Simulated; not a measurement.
**C2H8InNO2: molecular dynamics (part 1 of 2)**

The run: molecular dynamics of C2H8InNO2, SMILES C[O][In]([NH2])[O]C. Method and program: RKS BLYP/def2-SVP.

The geometry comes from this level: PBE0-D4/def2-TZVP.

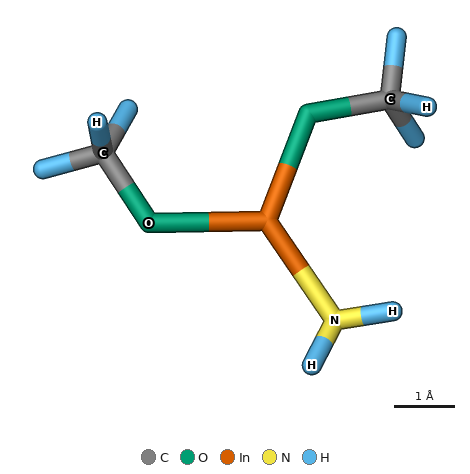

**Figure 1.** The input geometry (stick view, seen at a tilt). Sticks mark near contacts. Bond lengths as drawn: C–H 1.10 Å, C–O 1.40 to 1.41 Å, H–N 1.01 Å, In–N 2.01 Å and In–O 1.97 to 1.98 Å.

The input
```yaml
crystal:
  periodic: [false, false, false]
  atoms:
    - {symbol: C, position_ang: [-0.942988, -1.651689, 2.057526]}
    - {symbol: O, position_ang: [-0.877605, -1.854329, 0.666967]}
    - {symbol: In, position_ang: [-0.108484, -0.496626, -0.536603]}
    - {symbol: N, position_ang: [-0.056178, -0.713337, -2.536536]}
    - {symbol: O, position_ang: [0.359894, 1.181899, 0.412322]}
    - {symbol: C, position_ang: [0.861215, 2.306068, -0.258289]}
    - {symbol: H, position_ang: [-0.024082, -1.985834, 2.556662]}
    - {symbol: H, position_ang: [-1.773602, -2.244282, 2.456914]}
    - {symbol: H, position_ang: [-1.111416, -0.604913, 2.338925]}
    - {symbol: H, position_ang: [-0.011647, -1.671371, -2.856293]}
    - {symbol: H, position_ang: [0.666002, -0.182616, -3.004022]}
    - {symbol: H, position_ang: [0.194954, 2.665126, -1.055692]}
    - {symbol: H, position_ang: [1.850192, 2.129563, -0.705886]}
    - {symbol: H, position_ang: [0.973726, 3.122370, 0.464006]}
basis:
  gaussian: {orbitals: def2-SVP}
hamiltonian: {xc: {name: BLYP}}
md: {timestep: 1 fs, n_steps: 30, ensemble: nvt_nose_hoover, temperature: 1000, initial_velocities: maxwell_boltzmann, seed: 375}
```

Machine: 4 threads of Arm Neoverse V2, 23 GiB of memory available, shared host.

Run as:
```bash
dft run in.yaml --threads 4 --pin off --events-out ev --progress --plain --max-ram 11315MiB
```

Output
```
Functional definition: BLYP
  name "BLYP"
  cite "Becke, Phys. Rev. A 38, 3098 (1988) doi:10.1103/PhysRevA.38.3098"
  cite "Lee, Yang & Parr, Phys. Rev. B 37, 785 (1988) doi:10.1103/PhysRevB.37.785"
  parameter beta = 0.0042
  parameter a = 0.04918
  parameter b = 0.132
  parameter c = 0.2533
  parameter d = 0.349
  exchange = b88_x(beta = beta)
  correlation = lyp_c(a = a, b = b, c = c, d = d)
1554 factors; their error is unknown
mean field evaluation 1: about -12926.8968 eV, gradient 1.1e2 eV
mean field evaluation 2: about -12816.8911 eV, gradient 2.3e2 eV
mean field evaluation 4: about -12950.1638 eV, gradient 3.3e1 eV
mean field evaluation 8: about -12952.2634 eV, gradient 2.5e-1 eV
mean field evaluation 16: about -12952.2049 eV, gradient 8.9e-4 eV
mean field -12952.20488566 eV, -475.9847502282 hartree, gradient 7.5e-5 eV, S^2 0.000000; 0 other end points of the search recorded, 0 dependent functions left out
the calculation of the forces begins
reference -12952.20528037 eV, -475.9847647337 hartree; 32, 32 occupied and 104, 104 virtual orbitals, 1554 factors
md step     0: t =     0.00 fs  T =  1000.0 K  F+E_penalty+E_count = -12952.20488566 eV  E_kin = 1.551120 eV  conserved = -12950.65376567 eV  (30 SCF iters)
these checks for a lower state are left out or cut short: starts, cluster_reference, orbital_swaps, neighbouring_geometries, increment
1554 factors; their error is unknown
mean field -12952.10050458 eV, -475.9809142944 hartree, gradient 1.1e-5 eV, S^2 0.000000; 0 other end points of the search recorded, 0 dependent functions left out
the calculation of the forces begins
reference -12952.10090085 eV, -475.9809288568 hartree; 32, 32 occupied and 104, 104 virtual orbitals, 1554 factors
md step     1: t =     1.00 fs  T =   936.0 K  F+E_penalty+E_count = -12952.10050458 eV  E_kin = 1.451859 eV  conserved = -12950.64864756 eV  (32 SCF iters)
[... from here on the SCF iterations and repeated set-up lines of each step are left out, up to the last step ...]
md step     2: t =     2.00 fs  T =   835.2 K  F+E_penalty+E_count = -12951.93845586 eV  E_kin = 1.295458 eV  conserved = -12950.64302121 eV  (32 SCF iters)
md step     3: t =     3.00 fs  T =   746.5 K  F+E_penalty+E_count = -12951.80199599 eV  E_kin = 1.157930 eV  conserved = -12950.64414740 eV  (32 SCF iters)
md step     4: t =     4.00 fs  T =   670.0 K  F+E_penalty+E_count = -12951.68479743 eV  E_kin = 1.039267 eV  conserved = -12950.64571920 eV  (33 SCF iters)
md step     5: t =     5.00 fs  T =   595.0 K  F+E_penalty+E_count = -12951.56580763 eV  E_kin = 0.922910 eV  conserved = -12950.64324655 eV  (33 SCF iters)
md step     6: t =     6.00 fs  T =   537.8 K  F+E_penalty+E_count = -12951.47439762 eV  E_kin = 0.834143 eV  conserved = -12950.64081784 eV  (33 SCF iters)
md step     7: t =     7.00 fs  T =   518.4 K  F+E_penalty+E_count = -12951.44367780 eV  E_kin = 0.804093 eV  conserved = -12950.64042348 eV  (34 SCF iters)
md step     8: t =     8.00 fs  T =   542.9 K  F+E_penalty+E_count = -12951.48122043 eV  E_kin = 0.842179 eV  conserved = -12950.64023594 eV  (33 SCF iters)
md step     9: t =     9.00 fs  T =   611.4 K  F+E_penalty+E_count = -12951.58800386 eV  E_kin = 0.948372 eV  conserved = -12950.64129606 eV  (32 SCF iters)
md step    10: t =    10.00 fs  T =   706.9 K  F+E_penalty+E_count = -12951.74129348 eV  E_kin = 1.096480 eV  conserved = -12950.64709212 eV  (32 SCF iters)
md step    11: t =    11.00 fs  T =   777.6 K  F+E_penalty+E_count = -12951.85579689 eV  E_kin = 1.206094 eV  conserved = -12950.65274337 eV  (32 SCF iters)
md step    12: t =    12.00 fs  T =   779.2 K  F+E_penalty+E_count = -12951.85493160 eV  E_kin = 1.208567 eV  conserved = -12950.65025902 eV  (33 SCF iters)
md step    13: t =    13.00 fs  T =   733.9 K  F+E_penalty+E_count = -12951.77690638 eV  E_kin = 1.138338 eV  conserved = -12950.64334651 eV  (33 SCF iters)
md step    14: t =    14.00 fs  T =   699.2 K  F+E_penalty+E_count = -12951.72114477 eV  E_kin = 1.084579 eV  conserved = -12950.64224043 eV  (33 SCF iters)
md step    15: t =    15.00 fs  T =   687.8 K  F+E_penalty+E_count = -12951.70671373 eV  E_kin = 1.066927 eV  conserved = -12950.64639510 eV  (33 SCF iters)
md step    16: t =    16.00 fs  T =   667.6 K  F+E_penalty+E_count = -12951.67542302 eV  E_kin = 1.035525 eV  conserved = -12950.64748647 eV  (34 SCF iters)
md step    17: t =    17.00 fs  T =   625.0 K  F+E_penalty+E_count = -12951.60524390 eV  E_kin = 0.969434 eV  conserved = -12950.64440105 eV  (33 SCF iters)
md step    18: t =    18.00 fs  T =   585.1 K  F+E_penalty+E_count = -12951.53829582 eV  E_kin = 0.907573 eV  conserved = -12950.64032470 eV  (33 SCF iters)
md step    19: t =    19.00 fs  T =   584.5 K  F+E_penalty+E_count = -12951.53510506 eV  E_kin = 0.906693 eV  conserved = -12950.63906687 eV  (34 SCF iters)
md step    20: t =    20.00 fs  T =   634.3 K  F+E_penalty+E_count = -12951.61453202 eV  E_kin = 0.983941 eV  conserved = -12950.64242482 eV  (34 SCF iters)
md step    21: t =    21.00 fs  T =   704.6 K  F+E_penalty+E_count = -12951.72738797 eV  E_kin = 1.092925 eV  conserved = -12950.64766806 eV  (33 SCF iters)
md step    22: t =    22.00 fs  T =   747.0 K  F+E_penalty+E_count = -12951.79508075 eV  E_kin = 1.158641 eV  conserved = -12950.65120263 eV  (34 SCF iters)
md step    23: t =    23.00 fs  T =   732.7 K  F+E_penalty+E_count = -12951.76929936 eV  E_kin = 1.136528 eV  conserved = -12950.64918432 eV  (34 SCF iters)
md step    24: t =    24.00 fs  T =   684.3 K  F+E_penalty+E_count = -12951.68601441 eV  E_kin = 1.061378 eV  conserved = -12950.64269225 eV  (33 SCF iters)
md step    25: t =    25.00 fs  T =   654.2 K  F+E_penalty+E_count = -12951.63699820 eV  E_kin = 1.014686 eV  conserved = -12950.64198899 eV  (34 SCF iters)
md step    26: t =    26.00 fs  T =   647.7 K  F+E_penalty+E_count = -12951.63123956 eV  E_kin = 1.004734 eV  conserved = -12950.64783241 eV  (34 SCF iters)
md step    27: t =    27.00 fs  T =   621.0 K  F+E_penalty+E_count = -12951.58865232 eV  E_kin = 0.963304 eV  conserved = -12950.64835724 eV  (34 SCF iters)
md step    28: t =    28.00 fs  T =   566.0 K  F+E_penalty+E_count = -12951.49621579 eV  E_kin = 0.877982 eV  conserved = -12950.64288960 eV  (34 SCF iters)
md step    29: t =    29.00 fs  T =   523.6 K  F+E_penalty+E_count = -12951.42596403 eV  E_kin = 0.812141 eV  conserved = -12950.64006731 eV  (34 SCF iters)
these checks for a lower state are left out or cut short: starts, cluster_reference, orbital_swaps, neighbouring_geometries, increment
1554 factors; their error is unknown
mean field -12951.41998334 eV, -475.9559056001 hartree, gradient 1.9e-5 eV, S^2 0.000000; 0 other end points of the search recorded, 0 dependent functions left out
the calculation of the forces begins
reference -12951.42039349 eV, -475.9559206726 hartree; 32, 32 occupied and 104, 104 virtual orbitals, 1554 factors
1554 factors; their error is unknown
mean field evaluation 256: about -12925.0088 eV, gradient 1.1e2 eV
mean field -12951.41998334 eV, -475.9559056001 hartree, gradient 1.9e-5 eV, S^2 0.000000; 1 other end points of the search recorded, 0 dependent functions left out
the calculation of the forces begins
reference -12951.42039349 eV, -475.9559206726 hartree; 32, 32 occupied and 104, 104 virtual orbitals, 1554 factors
md step    30: t =    30.00 fs  T =   519.6 K  F+E_penalty+E_count = -12951.41998334 eV  E_kin = 0.805983 eV  conserved = -12950.64184760 eV  (35 SCF iters)
```

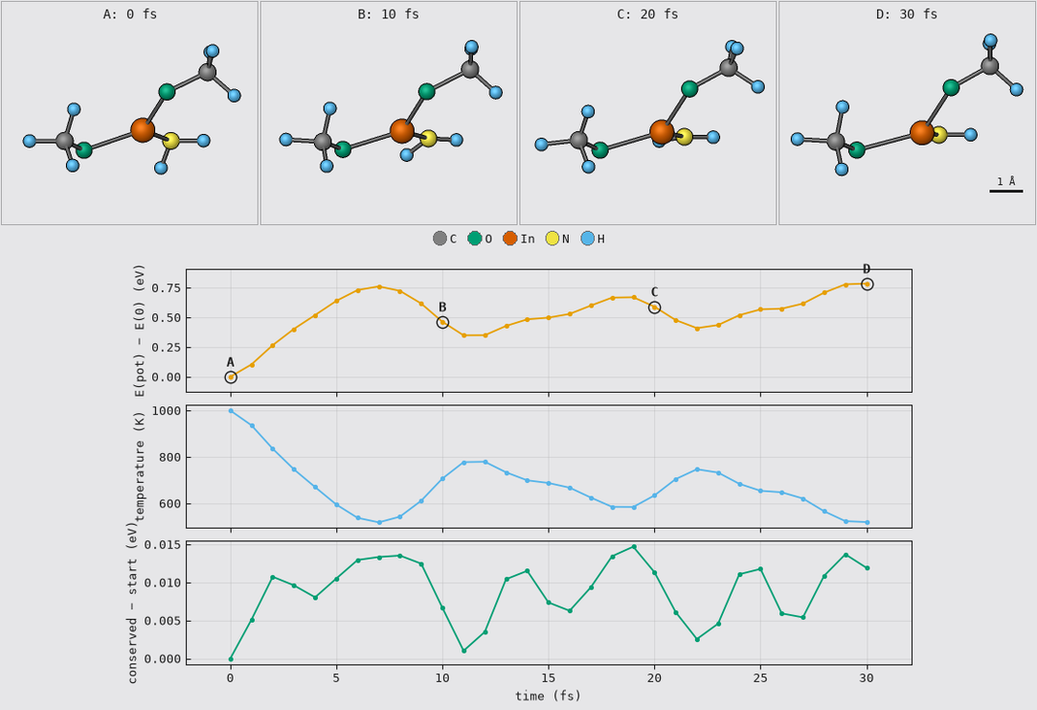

**Figure 2.** Frames of the molecular dynamics (ball-and-stick, seen at a tilt) above the curves, on which the letters mark them. The trajectory kept here has 31 frames over 30 fs. The temperature starts at 1000 K, ranges from 518 to 1000 K and averages 637 K over the second half. The potential energy ends 0.785 eV above its first value. The conserved quantity stays within 0.015 eV. After an unweighted best fit of the last frame on the first, the root-mean-square displacement is 0.33 Å, and H10 has moved furthest (0.70 Å).

```
Total energy: -12951.42039349 eV, -475.9559206726 hartree
Atom 0 at    -1.183886    -1.786504     2.040579 Å, force    -1.621932    -0.736044     0.083759 eV/Å
Atom 1 at    -1.053753    -1.959704     0.614050 Å, force     0.360887     0.466453     0.361772 eV/Å
Atom 2 at     0.006888    -0.522644    -0.507412 Å, force    -1.006511     0.415207    -0.235756 eV/Å
Atom 3 at    -0.376318    -0.783466    -2.567892 Å, force     0.667065     0.378917     1.256949 eV/Å
Atom 4 at     0.398686     1.415722     0.371040 Å, force    -0.457979    -2.074739     0.405902 eV/Å
Atom 5 at     0.814650     2.551306    -0.311480 Å, force    -1.565183     0.991642     0.029216 eV/Å
Atom 6 at    -0.276171    -2.225495     2.585211 Å, force    -0.767108     0.879706    -0.116495 eV/Å
Atom 7 at    -2.142529    -2.379461     2.459535 Å, force     1.616772     0.508467    -0.974462 eV/Å
Atom 8 at    -1.522105    -0.726558     2.268724 Å, force     0.962847    -0.485276     0.389570 eV/Å
Atom 9 at    -1.180800    -1.194874    -3.021647 Å, force    -0.360124    -0.375486     0.020875 eV/Å
Atom 10 at     0.251670    -0.315735    -3.206584 Å, force     0.204632     0.220983    -0.451754 eV/Å
Atom 11 at     0.057016     2.891668    -1.098213 Å, force     0.520858    -0.195485     0.143622 eV/Å
Atom 12 at     1.773110     2.347614    -0.834556 Å, force     0.406232     0.916720     0.241713 eV/Å
Atom 13 at     0.716264     3.414534     0.483668 Å, force     1.039545    -0.911065    -1.154910 eV/Å
Dipole moment:     0.218273     0.146267    -0.257473 e Å
```

Trajectory as extended XYZ (Å, eV, eV/Å), 15 of the 31 frames kept, from step=0 to step=30
```
14
Properties=species:S:1:pos:R:3:forces:R:3 step=0 time_fs=0.0 energy=-12952.20489 temperature=1000.0
C    -0.9430   -1.6517    2.0575    0.0084   0.0060  -0.0842
O    -0.8776   -1.8543    0.6670   -0.4346  -0.8256  -0.0223
In   -0.1085   -0.4966   -0.5366    0.2273  -0.1303  -0.3383
N    -0.0562   -0.7133   -2.5365   -0.5668   0.1892  -0.3894
O     0.3599    1.1819    0.4123   -0.0063   0.3778   0.8414
C     0.8612    2.3061   -0.2583   -0.0573  -0.1058   0.0458
H    -0.0241   -1.9858    2.5567    0.4707  -0.1789   0.3630
H    -1.7736   -2.2443    2.4569   -0.4383  -0.3149   0.2861
H    -1.1114   -0.6049    2.3389   -0.0975   0.5191   0.2328
H    -0.0116   -1.6714   -2.8563    0.0357  -0.6762  -0.2336
H     0.6660   -0.1826   -3.0040    0.5205   0.3576  -0.3354
H     0.1950    2.6651   -1.0557   -0.3020   0.2827  -0.4464
H     1.8502    2.1296   -0.7059    0.5509   0.0045  -0.2693
H     0.9737    3.1224    0.4640    0.0893   0.4948   0.3497
14
Properties=species:S:1:pos:R:3:forces:R:3 step=2 time_fs=2.0 energy=-12951.93846 temperature=835.2
C    -0.9474   -1.6661    2.0511    0.5048   1.2163  -0.7919
O    -0.8853   -1.8448    0.6612   -0.3140  -1.3499  -0.2394
In   -0.1020   -0.4999   -0.5317    0.4164   0.0808  -0.6801
N    -0.0690   -0.7066   -2.5353   -0.1687  -0.4983  -1.0365
O     0.3546    1.1779    0.4080    0.3166   1.2405   0.5736
C     0.8696    2.3438   -0.2647   -0.1367  -2.2857  -1.1620
H    -0.0596   -2.0343    2.5773    0.5693   0.1356   0.3559
H    -1.7770   -2.1898    2.4218   -1.8122  -1.5378   0.8393
H    -1.2093   -0.6220    2.2630    0.4660   0.5974   0.6747
H    -0.1273   -1.6924   -2.8406    0.0507   0.2708  -0.0119
H     0.6097   -0.2179   -3.1359   -0.0115  -0.0316   0.2817
H     0.1709    2.6898   -1.0538   -0.0031   0.1168  -0.3270
H     1.8672    2.0838   -0.7630   -0.5395   0.7843   0.5187
H     0.8874    3.1215    0.4617    0.6618   1.2608   1.0050
14
Properties=species:S:1:pos:R:3:forces:R:3 step=4 time_fs=4.0 energy=-12951.68480 temperature=670.0
C    -0.9507   -1.6770    2.0425   -1.0969   1.0711   0.0337
O    -0.8937   -1.8385    0.6548   -0.1945  -1.7315  -0.2157
In   -0.0954   -0.5031   -0.5270    0.5868   0.2776  -1.0105
N    -0.0823   -0.7012   -2.5370    0.1600  -0.9330  -1.8664
O     0.3501    1.1770    0.4052    0.5850   1.8692   0.3364
C     0.8774    2.3747   -0.2745   -0.8401  -2.0954  -0.6257
H    -0.0749   -2.0774    2.6106    0.0452   0.5396  -0.0429
H    -1.8416   -2.1888    2.4154   -0.4465  -0.9021   0.2572
H    -1.2893   -0.6182    2.2123    1.0118  -0.0525   0.8799
H    -0.2406   -1.7039   -2.8256    0.2110   1.0171   0.1416
H     0.5529   -0.2543   -3.2564   -0.5899  -0.4297   1.1624
H     0.1470    2.7188   -1.0639    0.4245  -0.0975   0.0340
H     1.8658    2.0670   -0.8014   -0.8120   1.1846   0.8782
H     0.8256    3.1639    0.4931    0.9557   0.2825   0.0377
```
